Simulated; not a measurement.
Consider EuZn2As2, space group P-3m1.

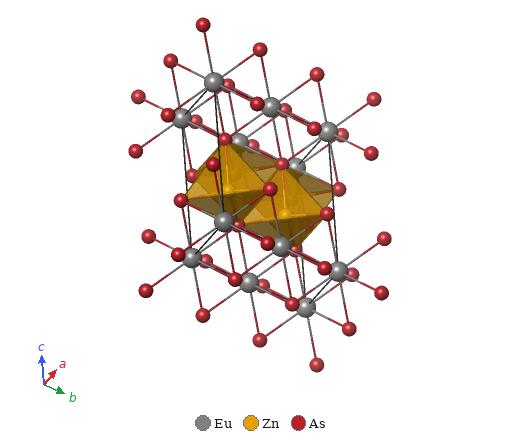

The structure (europium grey, zinc orange, arsenic red). Some periodic images of atoms are drawn too.

The structure is trigonal, space group P-3m1 (No. 164). The conventional cell has a = 4.207 Å, b = 4.207 Å, c = 7.088 Å, α = 90.00°, β = 90.00°, γ = 120.00°. Nearest to Eu lie 6 As at 3.08 Å. Zn has 4 As at 2.53 to 2.59 Å nearest. As has 4 Zn at 2.53 to 2.59 Å and 3 Eu at 3.08 Å nearest. Farther neighbours are not listed.

```xyz
10
Lattice="4.2070 0.0000 0.0000 -4.2070 7.2867 0.0000 0.0000 0.0000 7.0876" Properties=species:S:1:pos:R:3 pbc="T T T"
Eu    0.0000    0.0000    0.0000
Eu   -2.1035    3.6434    0.0000
Zn    2.1035    1.2145    2.6047
Zn    0.0000    4.8578    2.6047
Zn    0.0000    2.4289    4.4829
Zn   -2.1035    6.0723    4.4829
As    2.1035    1.2145    5.1956
As    0.0000    4.8578    5.1956
As    0.0000    2.4289    1.8920
As   -2.1035    6.0723    1.8920
```

Method: PBEsol with U = 6 eV on Eu f; plane-wave spin-polarised DFT, collinear, default PAW files, self-consistent single point. Run with cutoff 420 eV, 10×5×6 k-mesh, Fermi-Dirac occupations, smearing width 0.15 eV, search for lower states off, initial order antiferro q=(0,1/2,0) +-, supercell matrix ([1, 0, 0], [0, 2, 0], [0, 0, 1]), start orbitals atoms, starting moments 7 -7 0 0 0 0 0 0 0 0 μB. Functional: PBEsol with U = 6 eV on Eu f. The cell is a computed entry of a database, at its computed volume; whether it is the phase that this substance takes at low temperature was not checked, so the results belong to this structure alone. The program's own search for lower states was off in the run that this rests on. The 4f shell is half filled, so it carries no orbital moment to first order.

Predict the site moment.

By Hund's rule a half-filled 4f shell holds seven parallel spins, so Eu carries about 7 μB. Opposed moments of equal size cancel, so the cell has no net moment. Symmetry leaves 3 kinds of site among the 10 atoms, and equivalent atoms carry values of equal size. Of the site moment by atom, the largest in size is 6.88 μB, on Eu1.

Site moment by atom:

```tsv
atom	site moment (μB)
Eu1	6.88
Eu2	-6.88
Zn3	0.00
Zn4	0.00
Zn5	0.00
Zn6	0.00
As7	0.00
As8	0.00
As9	0.00
As10	0.00
```

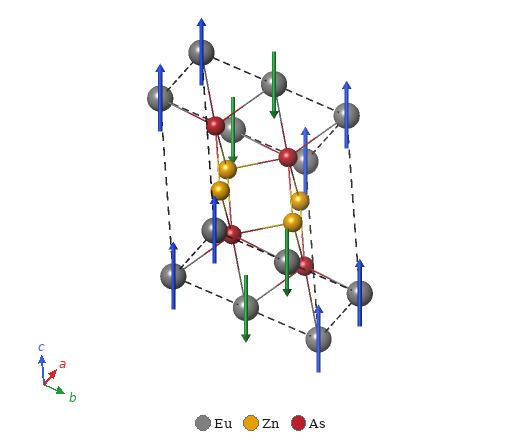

Site moment as arrows, the longest 6.88 μB. Up and down stand for the sign. Arrows give size and sign along the axis of quantisation, drawn up and down the page. The two directions have two colours. Bonds to atoms that aren't drawn are left out.

Cost of the run (SCF, PBEsol+U, spin-polarised, EuZn2As2, 10 atoms, k-mesh 10×5×6, cutoff 420 eV): 83 s of wall time on 4 threads of Arm Neoverse V2, shared host.

[Logs and program files are shortened in this print: banners, set-up blocks, solver, clock and traceback lines can be left out without a mark of their own.]

[Logs are printed without paths, hosts, clocks, repeated set-up lines and the standing remarks that a program may print on its own settings, such as how far it seeks lower states.]

[Hosts, paths, dates, database ids (printed as entryN), source tags and the programs' standing remarks are cut or masked in the printed files.]

[Where a cell is said to come from a database of computed structures, the database is the Materials Project.]
